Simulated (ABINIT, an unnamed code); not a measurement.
# TlBr (Pm-3m): Bethe-Salpeter spectra with ABINIT, part 3 of 3

Aim: the absorption spectrum of TlBr (Pm-3m) with electron-hole interaction, and what each part of the kernel does.

ABINIT 10.8.3.22 (patched build) and the unnamed code; PBE and many-body steps on it, plane waves. Known limits of the many-body steps: not at the basis limit; exchange with frozen shells missing; no spin-orbit coupling; coarse k mesh; bindings not settled in the k mesh.

So far. Step 9 (Dielectric constant by perturbation theory): The field response gives a mean ε∞ of 6.04, which the model screening below takes as its input. Step 11 (Empty states on the mesh, 4×4×4 mesh, 24 bands): On this mesh the gap is 2.385 eV.

### 13. Empty states on the mesh, 4×4×4 mesh, 24 bands

This step: DFT, PBE, plane waves, norm-conserving pseudopotentials.

run.abi

```
acell 3*1.0 Angstrom
rprim 
  3.980000000000 0.000000000000 0.000000000000
  0.000000000000 3.980000000000 0.000000000000
  0.000000000000 0.000000000000 3.980000000000
ntypat 2
znucl 81 35
natom 2
typat 1 2
xred 
  0.000000000000 0.000000000000 0.000000000000
  0.500000000000 0.500000000000 0.500000000000
pp_dirpath "pseudos"
pseudos "Tl.upf, Br.upf"
ecut 27
ngkpt 4 4 4
nshiftk 1
shiftk 0.11 0.21 0.31
kptopt 3
chksymbreak 0
iscf -2
irdden 1
istwfk *1
nband 24
nbdbuf 4
tolwfr 1e-09
nstep 60
prtvol 0
indata_prefix "in"
outdata_prefix "out"
tmpdata_prefix "tmp"
```

Started as:

```bash
$ abinit run.abi > log
```

Numbers of over 12 decimals in the logs are rounded to 6 here.

Output:

```text
.Version 10.8.3.22 of ABINIT. v10.8.2 released Aug 2026.

 Symmetries : space group Pm -3 m (#221); Bravais cP (primitive cubic)
[... echo of the input left out ...]
== DATASET  1 ==================================================================
-   mpi_nproc: 1, omp_nthreads: -1 (-1 if OMP is not activated)

--- !DatasetInfo
iteration_state: {dtset: 1, }
dimensions: {natom: 2, nkpt: 64, mband: 24, nsppol: 1, nspinor: 1, nspden: 1, mpw: 2871, }
cutoff_energies: {ecut:  27.0, pawecutdg:  -1.0, }
[...]
-0.42345   -0.29047   -0.29027   -0.28430   -0.28425   -0.28417   -0.09324    0.03014
   0.03316    0.03960    0.31350    0.32377    0.33422    0.35640    0.37085    0.50892
   0.56107    0.56489    0.58703    0.61836    0.63786    0.65875    0.69655    0.71637
 prteigrs : prtvol=0 or 1, do not print more k-points.

== END DATASET(S) ==============================================================
================================================================================

 -outvars: echo values of variables after computation  --------
            nband          24
             nkpt          64
          spgroup         221
 [... the other variables as echoed above ...]

 Calculation completed.
```

This step gave:

- gap: 2.385 eV
- k of the valence top: 0.0275, -0.4475, 0.0775
- k of the conduction bottom: -0.4725, 0.0525, 0.0775
- least direct gap: 2.392 eV
- k points computed: 64
- lowest point of the top converged band, above the valence top: 14.22 eV

On this mesh the gap is 2.385 eV.

### 14. Denser, shifted k mesh (4×4×4)

This step: Bethe-Salpeter equation on PBE with a scissors shift, plane waves, norm-conserving pseudopotentials.

run.abi, as its differences from that of step 13:

```diff
@@ -20,10 +20,23 @@
 chksymbreak 0
-iscf -2
+istwfk *1
+occopt 1
+irdwfk 1
+optdriver 99
+bs_calctype 1
+mbpt_sciss 0.407 eV
+bs_loband 7
+nband 13
+bs_exchange_term 1
+bs_coulomb_term 21
+bs_coupling 0
+bs_algorithm 2
+bs_freq_mesh 0 9 0.05 eV
+zcut 0.15 eV
+ecuteps 3
+ecutwfn 13.5
+inclvkb 2
+mdf_epsinf 6.04
 irdden 1
-istwfk *1
-nband 24
-nbdbuf 4
-tolwfr 1e-09
-nstep 60
-prtvol 0
+bs_haydock_niter 300
+bs_haydock_tol -0.02 0
 indata_prefix "in"
```

Started as:

```bash
$ abinit run.abi > log
```

Output:

```text
.Version 10.8.3.22 of ABINIT. v10.8.2 released Aug 2026.

 Symmetries : space group Pm -3 m (#221); Bravais cP (primitive cubic)
[... echo of the input left out ...]
== DATASET  1 ==================================================================
-   mpi_nproc: 1, omp_nthreads: -1 (-1 if OMP is not activated)

--- !DatasetInfo
iteration_state: {dtset: 1, }
dimensions: {natom: 2, nkpt: 64, mband: 13, nsppol: 1, nspinor: 1, nspden: 1, mpw: 1016, }
cutoff_energies: {ecut:  13.5, pawecutdg:  -1.0, }
[...]
0.0500   5.6932   0.0039   5.3059   0.0028   5.9544   0.0046
   0.1000   5.6951   0.0077   5.3073   0.0057   5.9567   0.0092
[...]
0.4000   5.7340   0.0317   5.3358   0.0231   6.0027   0.0376
   0.4500   5.7451   0.0359   5.3440   0.0262   6.0160   0.0427

== END DATASET(S) ==============================================================
================================================================================

 -outvars: echo values of variables after computation  --------
           etotal      0.0000000000E+00
            nband          13
             nkpt          64
          spgroup         221
 [... the other variables as echoed above ...]

 Calculation completed.
```

This step gave:

| Item | Value |
| --- | --- |
| direct gap of the transition levels | 2.799 eV |
| transitions in the window | 768 |
| Coulomb term of one mesh cell | 0.4255 eV |

### 15. Two recursion steps

run.abi, as its differences from that of step 14:

```diff
@@ -15,6 +15,6 @@
 ecut 27
-ngkpt 4 4 4
+ngkpt 2 2 2
 nshiftk 1
-shiftk 0.11 0.21 0.31
-kptopt 3
+shiftk 0 0 0
+kptopt 1
 chksymbreak 0
@@ -26,17 +26,15 @@
 mbpt_sciss 0.407 eV
-bs_loband 7
+bs_loband 8
 nband 13
 bs_exchange_term 1
-bs_coulomb_term 21
+bs_coulomb_term 11
 bs_coupling 0
 bs_algorithm 2
-bs_freq_mesh 0 9 0.05 eV
+bs_freq_mesh 0 5 0.05 eV
 zcut 0.15 eV
-ecuteps 3
+ecuteps 3.6
 ecutwfn 13.5
 inclvkb 2
-mdf_epsinf 6.04
-irdden 1
-bs_haydock_niter 300
-bs_haydock_tol -0.02 0
+irdscr 1
+bs_haydock_niter 2
 indata_prefix "in"
```

Started as:

```bash
$ abinit run.abi > log
```

Output:

```text
.Version 10.8.3.22 of ABINIT. v10.8.2 released Aug 2026.

 Symmetries : space group Pm -3 m (#221); Bravais cP (primitive cubic)
[... echo of the input left out ...]
== DATASET  1 ==================================================================
-   mpi_nproc: 1, omp_nthreads: -1 (-1 if OMP is not activated)

--- !DatasetInfo
iteration_state: {dtset: 1, }
dimensions: {natom: 2, nkpt: 4, mband: 13, nsppol: 1, nspinor: 1, nspden: 1, mpw: 1024, }
cutoff_energies: {ecut:  13.5, pawecutdg:  -1.0, }
electrons: {nelect:   2.00000000E+01, charge:   0.00000000E+00, occopt:   1.00000000E+00, tsmear:   1.00000000E-02, }

 Exciton: Calculation of dielectric properties by solving the Bethe-Salpeter equation
 in frequency domain and reciprocal space on a transitions basis set.
 Based on a program developed by L. Reining, V. Olevano, F. Sottile,
 S. Albrecht, and G. Onida. Incorporated in ABINIT by M. Giantomassi.

.Using double precision arithmetic ; gwpc =  8

[... cell and pseudopotentials left out ...]
--------------------------------------------------------------------------------

 ==== K-mesh for the wavefunctions ====
 Number of points in the irreducible wedge :     4
[... list of points left out ...]
 Together with 48 symmetry operations and time-reversal symmetry
 yields     8 points in the full Brillouin Zone.

 ==== Q-mesh for the screening function ====
 Number of points in the irreducible wedge :     4
[... list of points left out ...]
 Together with 48 symmetry operations and time-reversal symmetry
 yields     8 points in the full Brillouin Zone.

 vcoul_init : cutoff-mode = AUXILIARY_FUNCTION
 q-points for optical limit:   1
     1)      0.000010    0.000020    0.000030
 setmesh: FFT mesh size selected  =    20x   20x   20
[...]
q = (  1.197022  0.000000  0.000000) [r.l.u.]
 q = (  0.000000  1.197022  0.000000) [r.l.u.]
 q = (  0.000000  0.000000  1.197022) [r.l.u.]
 q = (  1.197022  0.000000  0.000000) [r.l.u.]
 q = (  0.000000  1.197022  0.000000) [r.l.u.]
 q = (  0.000000  0.000000  1.197022) [r.l.u.]
 Number of electrons calculated from density =   19.9683; Expected =   20.0000
 average of density, n =  0.046935
 r_s =    1.7198
 omega_plasma =   20.8979 [eV]

. Writing resonant excitonic Hamiltonian on file out_BSR; file size=   0.00 [Gb].
 Writing KS-RPA macroscopic dielectric function without local fields to file: out_RPA_NLF_MDF
 Writing GW-RPA macroscopic dielectric function without local fields to file: out_GW_NLF_MDF
 WARNING: Haydock algorithm did not converge within   2.00E-02 after 2 iterations.
 WARNING: Haydock algorithm did not converge within   2.00E-02 after 2 iterations.
 WARNING: Haydock algorithm did not converge within   2.00E-02 after 2 iterations.
 WARNING: Haydock algorithm did not converge within   2.00E-02 after 2 iterations.
 WARNING: Haydock algorithm did not converge within   2.00E-02 after 2 iterations.
 WARNING: Haydock algorithm did not converge within   2.00E-02 after 2 iterations.
 Writing EXC Macroscopic dielectric function to file: out_EXC_MDF

 Macroscopic dielectric function:
 omega [eV] <KS_RPA_nlf>  <GW_RPA_nlf>  <BSE>
   0.0000  16.0214   0.0000  13.8973   0.0000  23.4455   0.0000
   0.0500  16.0282   0.0420  13.9014   0.0249  23.4539   0.0502
   0.1000  16.0488   0.0843  13.9137   0.0499  23.4790   0.1005
[...]
0.4000  16.4759   0.3624  14.1653   0.2092  23.9825   0.4014
   0.4500  16.6024   0.4163  14.2387   0.2387  24.1253   0.4506

== END DATASET(S) ==============================================================
================================================================================

 -outvars: echo values of variables after computation  --------
           etotal      0.0000000000E+00
            nband          13
             nkpt           4
          spgroup         221
 [... the other variables as echoed above ...]

 Calculation completed.
```

The run ended normally, though the input holds a fault or crude settings.

The fault put into this input: two recursion steps.

### 16. The runs together

| run | mesh | transitions | broadening (eV) | direct gap (eV) | lowest state (eV) | binding (eV) | mesh cell's term (eV) | tallest peak (eV) | height |
| --- | --- | --- | --- | --- | --- | --- | --- | --- | --- |
| excitons | 2×2×2 | 96 | 0.15 | 2.270 | 2.113 | 0.157 | 0.322 | 2.10 | 61.6 |
| triplet (no exchange term) | 2×2×2 | 96 | 0.15 | 2.270 | 1.953 | 0.317 | 0.322 | - | - |
| beyond Tamm-Dancoff | 2×2×2 | 96 | 0.15 | 2.270 | 2.100 | 0.170 | 0.322 | 2.10 | 58.2 |
| RPA with local fields (no direct term) | 2×2×2 | 96 | 0.15 | 2.270 | - | - | - | 3.15 | 53.8 |
| model screening | 2×2×2 | 96 | 0.15 | 2.270 | - | - | 0.851 | 1.65 | 51.1 |
| denser, shifted k mesh (4×4×4) | 4×4×4 | 768 | 0.15 | 2.799 | - | - | 0.426 | 4.40 | 11.9 |
| denser, shifted k mesh (4×4×4) | 4×4×4 | 768 | 0.15 | 2.799 | - | - | 0.426 | 4.40 | 11.9 |

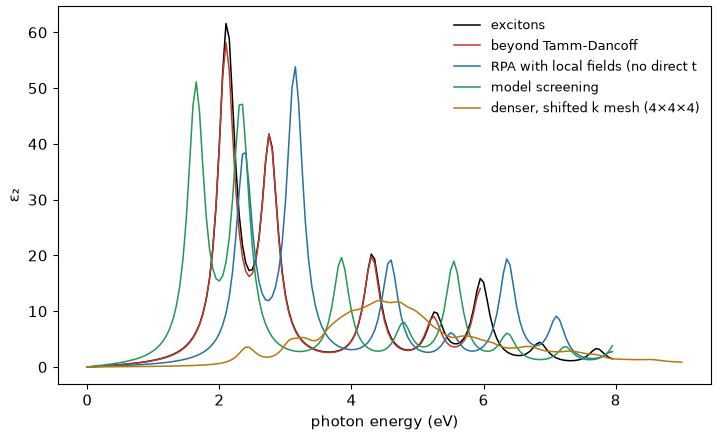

The spectra of the runs.

### 17. Summary of results

| Item | Value |
| --- | --- |
| excitons | lowest state 2.113 eV (not settled in the k mesh) |
| triplet (no exchange term) | lowest state 1.953 eV (not settled in the k mesh) |
| beyond Tamm-Dancoff | lowest state 2.100 eV (not settled in the k mesh) |
| RPA with local fields (no direct term) | tallest peak 3.1 eV |
| model screening | tallest peak 1.6 eV |
| denser, shifted k mesh (4×4×4) | tallest peak 4.4 eV |
| denser, shifted k mesh (4×4×4) | tallest peak 4.4 eV |

What this shows: On the 2×2×2 mesh the lowest exciton lies at 2.113 eV, 0.157 eV below the direct gap; one cell of the mesh carries a screened Coulomb term of 0.32 eV, so this binding is not shown settled. Triplet (no exchange term), against «excitons (2×2×2)»: the lowest state moves by −0.160 eV (keys changed: bs_exchange_term and bs_freq_mesh). Triplets are dark. Beyond Tamm-Dancoff, against «excitons (2×2×2)»: the lowest state moves by −0.013 eV (keys changed: bs_coupling and bs_freq_mesh). RPA with local fields (no direct term), against «excitons (2×2×2)»: the tallest peak goes from 2.10 eV to 3.15 eV (keys changed: bs_coulomb_term, bs_algorithm, bs_haydock_niter and bs_haydock_tol). Model screening, against «excitons (2×2×2)»: the tallest peak goes from 2.10 eV to 1.65 eV (keys changed: bs_coulomb_term, bs_algorithm, irdscr, mdf_epsinf, irdden, bs_haydock_niter and bs_haydock_tol). Denser, shifted k mesh (4×4×4), against «model screening (2×2×2)»: the tallest peak goes from 1.65 eV to 4.40 eV (keys changed: ngkpt, shiftk, kptopt, bs_freq_mesh and ecuteps). Denser, shifted k mesh (4×4×4), against «denser, shifted k mesh (4×4×4)»: the tallest peak stays. For «beyond Tamm-Dancoff» the program prints the energy to 0.01 eV alone, so further digits and smaller shifts mean nothing. A rigid shift treats all transitions alike. In the G0W0 table the openings from the upper filled bands to the empty bands at the same k run from +0.38 to +0.84 eV (median +0.66), where the shift is +0.41 eV, so peaks stand off by such differences. Lines within a few meV of each other can be one level split by numerical noise, or distinct levels. Screening is static and electronic alone, and only transitions inside the band window count. The 2×2×2 mesh is coarse for this cell, which bears on the long-range parts of exchange and screening. Where an edge is built on 6p states of lead, bismuth or thallium, scalar-relativistic gaps usually stand too wide, by a few tenths to over one eV. The norm-conserving file of at least one element keeps a d shell over frozen s and p shells of the same row. Exchange with those shells is missing from the self-energy, an error of 0.3 to 0.9 eV in cases checked, whose sign depends on which edge lies on those atoms. The many-body steps are scalar-relativistic: spin-orbit coupling is not in them.

[Paths, hosts, dates, memory and timing lines, banners, echoed tables and standing remarks are left out of the program output.]

[Logs are printed without paths, hosts, clocks, repeated set-up lines and the standing remarks that a program may print on its own settings, such as how far it seeks lower states.]

[Runs of the session that timed out or met a known fault of the program may be left out.]

[Hosts, paths, dates, database ids (printed as entryN), source tags and the programs' standing remarks are cut or masked in the printed files.]

[G0W0 gaps are taken among the corrected bands and points alone; a level outside them can change the order at an edge.]

[Where the unnamed code stands beside ABINIT at settings called matched, ABINIT's density can come from a denser mesh and the files from another edition; pairs whose starting gaps differed by over 0.03 eV were left out, so agreement reads better than it is.]
